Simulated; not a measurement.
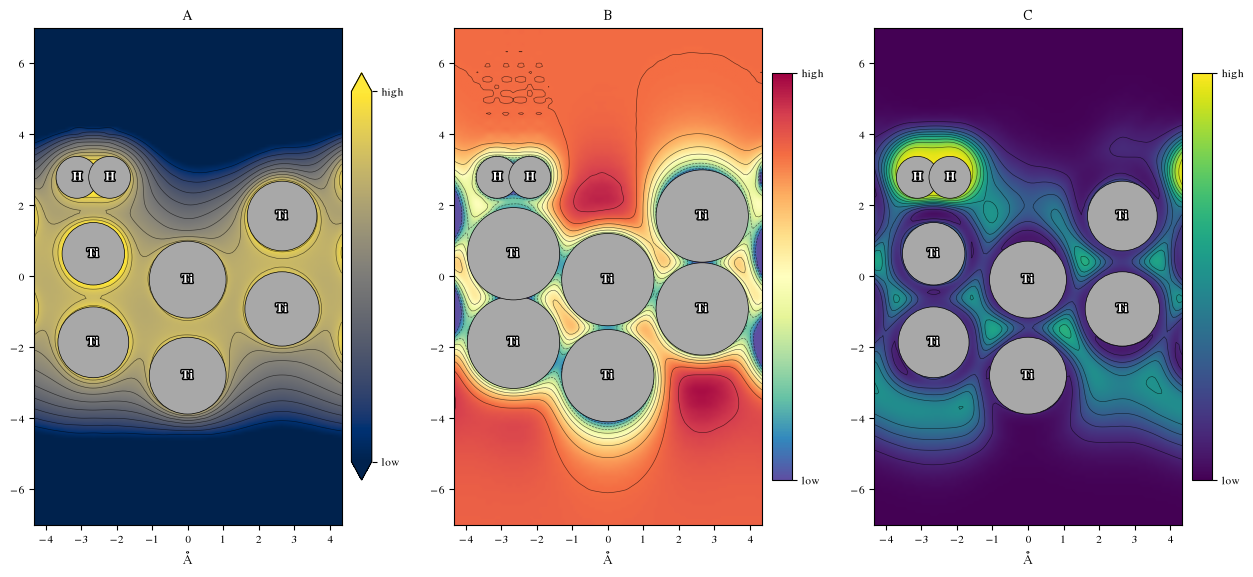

Ti3H (slab): 3 fields on the (110) plane of the calculation cell, a cut from vacuum to vacuum, with unlabelled colour scales. Grey discs cover the atomic cores.

A point of a scan over the structure, not its minimum; not relaxed (largest force 1.7 eV/Å); computed without spin polarisation; PAW files of the earlier set (soft_1).

The calculation used DFT PBE, scalar-relativistic, plane waves, PAW.

Match the panels to the quantities (electron localisation function, electrostatic potential energy of an electron and valence pseudo-density).

Answer. Panel A: valence pseudo-density. Panel B: electrostatic potential energy of an electron (low next to the atoms, rising into the space between them). Panel C: electron localisation function. From the grid: Ti–H (2.20 Å): ρ at the midpoint is about 0.22 e/Å³; the ELF climbs to about 1 towards the hydrogen.

The PBE single point behind this (8 atoms in its input) needed 39 s of wall time on one thread of Intel Xeon Platinum 8488C (Sapphire Rapids), with a peak memory of 0.63 GiB. The host was shared, and the program was a development build.
